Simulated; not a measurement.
**Single-point calculation, with input and output: TlIO3**

The run: single-point calculation of TlIO3 (R3m, 5 atoms in the cell). Method and program: DFT, PBE, plane waves, PAW, no spin polarisation.

The structure derives from a Materials Project entry. Figures and captions count atoms from 1; the log counts them from 0 in places.

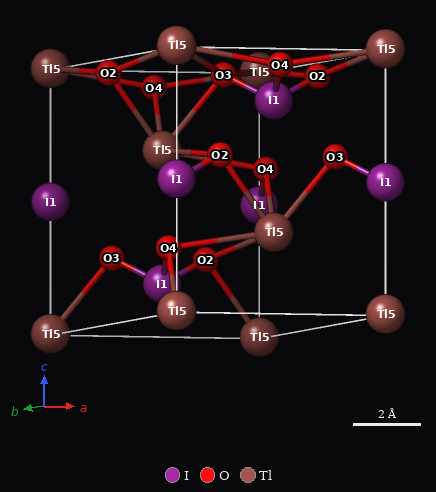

Figure 1. The input geometry (ball-and-stick view of the cell 3 times as large as that of the calculation, set on its symmetry axes, seen at an oblique angle; atoms are numbered from 1 in the order of the input). An atom can appear more than once, as a periodic image.

## The input
```yaml
crystal:
  lattice:
    - [3.143866362298, 1.815112090535, 2.667148063962]
    - [-3.143866362298, 1.815112090535, 2.667148063962]
    - [-4.220727010209e-34, -3.630224181171, 2.667148063894]
  atoms:
    - { symbol: I, position: [0.5024569311158, 0.5024569311158, 0.5024569311158] }
    - { symbol: O, position: [0.9092864388041, 0.4601639551685, 0.4601639551685] }
    - { symbol: O, position: [0.4601639551685, 0.9092864388041, 0.4601639551685] }
    - { symbol: O, position: [0.4601639551685, 0.4601639551685, 0.9092864388041] }
    - { symbol: Tl, position: [0.005628729743107, 0.005628729743107, 0.005628729743107] }
basis:
  ecutwfc: 420
  ecutrho_ratio: 4
kpoints:
  mp_grid: { grid: [2, 2, 2] }
hamiltonian:
  xc: pbe
scf:
  occupations: { method: gaussian, width: 0.05 }
  n_extra_bands: 32
output:
  forces: true
  stress: true
  write_density: true
  write_potential: true
  elf: true
  volumetric_format: npy
```

Launch command:
```bash
dft run input.yaml --threads 4 --pin off --max-ram 8192MiB --backend cpu --events-out ev --progress --plain --runs-dir out
```

## What the program printed
```
scf.n_extra_bands = 32 over 24 filled bands (N_el = 48.0): the run solves 56 bands
Engine: dft, aarch64-unknown-linux-gnu
Pseudopotentials: kind: paw
Pseudopotential: I, paw, valence charge 17, recommended cutoff 420 eV (normal), I.paw
Pseudopotential: O, paw, valence charge 6, recommended cutoff 420 eV (normal), O.paw
Pseudopotential: Tl, paw, valence charge 13, recommended cutoff 420 eV (normal), Tl.paw
Functional definition: PBE
  parameter kappa = 0.804
  parameter beta = 0.06672455060314922
  exchange = pbe_x(kappa = kappa, mu = beta*pi^2/3)
  correlation = pbe_c(beta = beta)
Crystal: 5 atoms, lattice volume = 91.320 Å³
Basis set: ecut = 420 eV, 1785 PW (Γ), exchange–correlation on 64×64×64 points (8 copies of the dense FFT grid, shifted against one another)
Bands: 56, of which v1, the nominal top of the filled ones, is band 24 counted from 1 (23 counted from 0)
Symmetry: 6 space group operations
Space group: R3m (ITA 160), of the structure as read, at distance tolerance 4.5e-5 Å
k-points: 4 of 8
Non-local potential: I, projectors of the file, l = 0: 2, l = 1: 2, l = 2: 2, l = 3: 2
Non-local potential: O, projectors of the file, l = 0: 2, l = 1: 2, l = 2: 1
Non-local potential: Tl, projectors of the file, l = 0: 2, l = 1: 2, l = 2: 2, l = 3: 1
PAW form: soft (Blöchl's): semilocal exchange-correlation on the pseudo side does not see the compensation charge
PAW one-centre angular grid: I, 590 points (default); XC on 64 Gauss nodes
PAW one-centre angular grid: O, 110 points (default); XC on 64 Gauss nodes
PAW one-centre angular grid: Tl, 590 points (default); XC on 64 Gauss nodes
Initial density: superposition of atomic densities (neutral atoms: chi_scale 0, normalization atom), corrected by the library's trained network
Initial wavefunctions: pseudopotential atomic-orbital guess
Functional: x = pbe(κ = 0.804, μ = 0.2195149727645171), c = pbe(β = 0.06672455060314922)
SCF iter   1: F=—  HF=-20654.067579 eV  |F-HF|=—  |Δ(HF+E_count)|=         —  Δρ=5.99e-3  dr2=1.51e-2  ethr=1.77e-3  ⟨swp⟩=6.5  Hψ=1214  notcnv=0  defer=77
preconditioner: auto → Resta (q_TF=auto, 2.451 Å⁻¹)  ε∞=2.1  [insulator: Δε(μ)=2.499 eV  Ē_g=23.172 eV  σ=0.050 eV  W_gap=1.00  n_scr=26 (ndim 8)  ℏωp=24.0 eV  f_vac=0.033  D(μ)=0.00/eV (n_scr^D=0)  ε∞_Penn≈2.1]
SCF iter   2: F=—  HF=-20654.065672 eV  |F-HF|=—  |Δ(HF+E_count)|=   1.91e-3  Δρ=3.02e-3  dr2=2.92e-3  ethr=3.14e-5  ⟨swp⟩=2.5  Hψ=358  notcnv=0  defer=94
SCF iter   3: F=—  HF=-20654.066137 eV  |F-HF|=—  |Δ(HF+E_count)|=   4.66e-4  Δρ=1.29e-3  dr2=1.08e-3  ethr=6.07e-6  ⟨swp⟩=2.0  Hψ=188  notcnv=0  defer=94
SCF iter   4: F=—  HF=-20654.066008 eV  |F-HF|=—  |Δ(HF+E_count)|=   1.29e-4  Δρ=2.79e-4  dr2=5.02e-5  ethr=2.24e-6  ⟨swp⟩=2.0  Hψ=175  notcnv=0  defer=94
SCF iter   5: F=—  HF=-20654.066043 eV  |F-HF|=—  |Δ(HF+E_count)|=   3.53e-5  Δρ=7.53e-5  dr2=3.47e-6  ethr=1.05e-7  ⟨swp⟩=2.0  Hψ=183  notcnv=0  defer=94
SCF iter   6: F=—  HF=-20654.066046 eV  |F-HF|=—  |Δ(HF+E_count)|=   2.93e-6  Δρ=1.58e-5  dr2=1.44e-7  ethr=7.23e-9  ⟨swp⟩=2.0  Hψ=195  notcnv=0  defer=94
SCF iter   7: F=-20654.066046 eV  HF=-20654.066046 eV  |F-HF|=6.14e-9  |Δ(HF+E_count)|=   1.13e-7  Δρ=2.87e-6  dr2=4.70e-9  ethr=2.08e-10  ⟨swp⟩=19.0  Hψ=2024  notcnv=0
SCF 1 converged in 7 iterations: F = -20654.066046 eV  dr2 = 4.70e-9
  greatest PAW one-centre occupation: 0.999 electrons in one spin orbital (limit 2), on the I atom at site 0 (counted from 0), in its partial waves of l = 2
SCF converged after 7 iterations
Free energy (F): -20654.066046 eV
Harris-Foulkes:  -20654.066046 eV  (|F-HF|=6.14e-9)
Internal energy: -20654.066046 eV  (E = F + TS)
E sigma→0 (E₀):  -20654.066046 eV
Fermi energy:    7.538499 eV
--- Per-component energies (eV) ---
  E_band       = -440.243517
  E_kinetic    = 1046.416573
  E_local      = -4111.241322  (includes V_loc(G=0)·N_el)
  E_nonlocal   = 370.822394
  E_hartree    = 1797.553946
  E_xc         = -580.638676
  E_vxc        = -553.245742  (∫ρ·V_xc dr)
  E_paw        = -15449.689482  (= ΣΔE_a)
  E_vpaw       = -788.109912  (= ΣTr[D̂ρ^β])
  E_aug_tail   = 0.007482  (compensation charges beyond the density's cutoff)
  E_ewald      = -3727.296961
  E_smearing   = -0.000000  (= −TS)
  E_closure    = 0.000000  (closes the sum)
  Σ components = -20654.066046   (vs F -20654.066046, Δ=0.00e0)
--- Forces (eV/Å), atoms counted from 1 ---
  atom   1  I     -0.00000000    -0.00000000     0.77821698
  atom   2  O     -0.54643789    -0.31548606    -0.26244548
  atom   3  O      0.54643789    -0.31548606    -0.26244548
  atom   4  O      0.00000000     0.63097212    -0.26244547
  atom   5  Tl     0.00000000    -0.00000000     0.00909594
  max |Σ_I F_I| component: 2.35e-5 eV/Å
--- Stress (GPa, compression-positive) ---
        3.132001       0.000000      -0.000000
        0.000000       3.132001      -0.000000
        0.000000      -0.000000       3.373781
  P = ⅓ Tr σ = 3.2126 GPa (32.126 kbar)
--- Band table (eV) ---
  k-point 0: bands = ["-40.7013", "-40.7013", "-40.5735", "-40.5735", "-40.5159", "-13.6992", "-10.7554", "-10.7554", "-3.2189", "-2.8120", "-2.8120", "-2.7741", "-2.7741", "-2.7686", "0.1645", "0.1646", "0.1646", "3.3069", "4.6156", "4.6156", "4.8267", "4.8267", "4.8508", "5.1511", "12.7296", "12.8931", "12.8931", "13.1640", "13.3421", "13.3421", "16.2025", "16.2025", "16.9927", "16.9927", "17.6024", "18.3320", "21.7516", "23.5543", "23.5543", "23.6726", "23.9721", "24.0642", "24.0642", "24.6665", "24.6665", "25.9057", "26.1346", "26.1346", "28.7100", "28.8740", "28.8740", "29.0884", "31.4265", "31.4265", "31.7647", "32.0398"]
  k-point 1: bands = ["-40.7013", "-40.7010", "-40.5736", "-40.5733", "-40.5159", "-13.5049", "-11.0420", "-10.7489", "-4.0323", "-2.8202", "-2.8159", "-2.7951", "-2.7704", "-2.7443", "0.1802", "0.3059", "1.7672", "3.2095", "4.2005", "4.6328", "4.9704", "5.1483", "5.1500", "6.0345", "10.2301", "10.3919", "12.5025", "12.7515", "12.9509", "13.0256", "16.7444", "17.0121", "18.7127", "19.1646", "19.9493", "20.1456", "20.7012", "20.8321", "21.8031", "21.8305", "24.0244", "24.7002", "24.7062", "25.6543", "25.7447", "26.4107", "26.5880", "27.5977", "28.3337", "28.9783", "29.7387", "30.1477", "30.2881", "30.6309", "31.0545", "31.5177"]
  k-point 2: bands = ["-40.7012", "-40.7009", "-40.5735", "-40.5732", "-40.5160", "-13.3221", "-11.0827", "-10.9219", "-4.8528", "-2.7991", "-2.7959", "-2.7949", "-2.7863", "-2.7388", "0.3267", "1.6926", "2.3466", "3.0778", "3.9301", "4.6113", "4.7976", "5.4478", "5.5486", "6.0203", "9.4895", "10.0444", "11.8007", "11.8622", "12.2403", "12.5463", "17.4258", "17.6914", "18.0188", "18.5847", "20.5861", "20.9470", "21.2711", "22.5904", "23.7126", "23.9513", "24.5344", "24.5674", "24.7798", "25.2217", "25.8959", "26.4298", "26.8003", "27.4432", "27.4660", "28.1191", "28.1745", "28.7128", "29.0412", "29.4825", "29.6807", "31.0196"]
  k-point 3: bands = ["-40.7009", "-40.7009", "-40.5733", "-40.5733", "-40.5160", "-13.1451", "-11.0765", "-11.0765", "-5.7026", "-2.7676", "-2.7676", "-2.7474", "-2.7367", "-2.7367", "1.9681", "2.2622", "2.2622", "3.4697", "3.4697", "3.8169", "5.3517", "5.3517", "5.6489", "6.2935", "8.7841", "8.7841", "9.7425", "12.4825", "12.4825", "12.5845", "18.9755", "19.4634", "19.4634", "20.4699", "20.8863", "21.5695", "21.5695", "22.0274", "22.0274", "22.4052", "23.0789", "23.7568", "23.7568", "24.1141", "25.3444", "25.3444", "26.0082", "26.0082", "28.7174", "28.7339", "28.7339", "29.1921", "30.4066", "30.5003", "30.5003", "31.1237"]
```

## File rho_z.tsv
```
# z_ang	rho[e/angstrom^3]
# format = dft-planar-average/11
# lattice	3.143866362	1.815112091	2.667148064
# lattice	-3.143866362	1.815112091	2.667148064
# lattice	-0.000000000	-3.630224181	2.667148064
# sites	5
# site	53	-0.000000000	-0.000000000	4.020381093
# site	8	1.411981069	0.815207650	4.879852369
# site	8	-1.411981069	0.815207650	4.879852369
# site	8	-0.000000000	-1.630415300	4.879852369
# site	81	-0.000000000	-0.000000000	0.045037967
0.000000	6.904494e-1
0.140771	6.051329e-1
0.281543	4.982140e-1
0.422314	3.876577e-1
0.563086	2.877366e-1
0.703857	2.089803e-1
0.844629	1.579177e-1
0.985400	1.367982e-1
1.126172	1.455509e-1
1.266943	1.874490e-1
1.407715	2.690124e-1
1.548486	4.053476e-1
1.689258	6.260457e-1
1.830029	9.197995e-1
1.970801	1.201508e0
2.111572	1.376278e0
2.252344	1.379960e0
2.393115	1.199043e0
2.533887	8.968009e-1
2.674658	5.838920e-1
2.815429	3.494248e-1
2.956201	2.231711e-1
3.096972	1.728955e-1
3.237744	1.581750e-1
3.378515	1.706304e-1
3.519287	2.138006e-1
3.660058	2.940017e-1
3.800830	4.094121e-1
3.941601	5.424780e-1
4.082373	6.595512e-1
4.223144	7.273615e-1
4.363916	7.354986e-1
```

## File v_z.tsv
```
# z_ang	v_es[eV]	v_tot[eV]
# format = dft-planar-average/11
# xc	pbe
# density_cutoff_ev	1680
# datasets	I=:simpson_from_first_knot:soft	O=:simpson_from_first_knot:soft	Tl=:simpson_from_first_knot:soft
# lattice	3.143866362	1.815112091	2.667148064
# lattice	-3.143866362	1.815112091	2.667148064
# lattice	-0.000000000	-3.630224181	2.667148064
# sites	5
# site	53	-0.000000000	-0.000000000	4.020381093
# site	8	1.411981069	0.815207650	4.879852369
# site	8	-1.411981069	0.815207650	4.879852369
# site	8	-0.000000000	-1.630415300	4.879852369
# site	81	-0.000000000	-0.000000000	0.045037967
0.000000	2.452678e0	-8.096276e0
0.140771	3.271776e0	-6.851383e0
0.281543	4.201765e0	-5.327349e0
0.422314	5.001523e0	-3.881179e0
0.563086	5.947724e0	-2.262508e0
0.703857	7.097693e0	-6.343621e-1
0.844629	8.193088e0	7.013145e-1
0.985400	8.911533e0	1.417108e0
1.126172	8.997252e0	1.142211e0
1.266943	8.521226e0	8.235630e-2
1.407715	7.287940e0	-1.949434e0
1.548486	5.196415e0	-4.939963e0
1.689258	3.177917e0	-7.820772e0
1.830029	1.688439e0	-9.988512e0
1.970801	8.827971e-1	-1.122235e1
2.111572	8.837607e-1	-1.136932e1
2.252344	1.549272e0	-1.057310e1
2.393115	2.614706e0	-9.082612e0
2.533887	3.845236e0	-7.161405e0
2.674658	5.245337e0	-4.879774e0
2.815429	6.307140e0	-2.885547e0
2.956201	6.986182e0	-1.401752e0
3.096972	7.826919e0	-2.794332e-2
3.237744	8.612605e0	1.015405e0
3.378515	8.996532e0	1.384327e0
3.519287	8.466226e0	5.188934e-1
3.660058	7.142345e0	-1.367238e0
3.800830	5.425532e0	-3.748307e0
3.941601	3.746133e0	-6.084994e0
4.082373	2.534199e0	-7.844531e0
4.223144	1.953710e0	-8.744651e0
4.363916	1.979177e0	-8.779902e0
```

## Results in brief

| quantity | value |
| --- | --- |
| outcome | converged |
| space group (tolerance 0.01 Å) | R3m (160) |
| electrons treated | 48 |
| free energy | −20654.0660 eV |
| Fermi energy | 7.538 eV |
| gap on the k-point mesh | 2.49 eV |
| pressure | 3.21 GPa |
| largest force (length of the vector) | 0.778 eV/Å |
| hardware | 4 threads of Arm Neoverse V1, 24 GiB of memory available, shared host |
| wall time | 0.72 s (CPU time 2.1 s) |
| peak memory | 0.35 GiB |

## Notes

Settings chosen away from the usual ones: kpoints.mp_grid.grid = [2, 2, 2], scf.n_extra_bands = 32. These settings are looser than, or depart from, a standard set-up, so the numbers are not reference values for this system. So coarse a mesh can miss the band edges, so the true gap of this method can be much smaller, or zero. Spin–orbit coupling is left out, which matters for Tl.
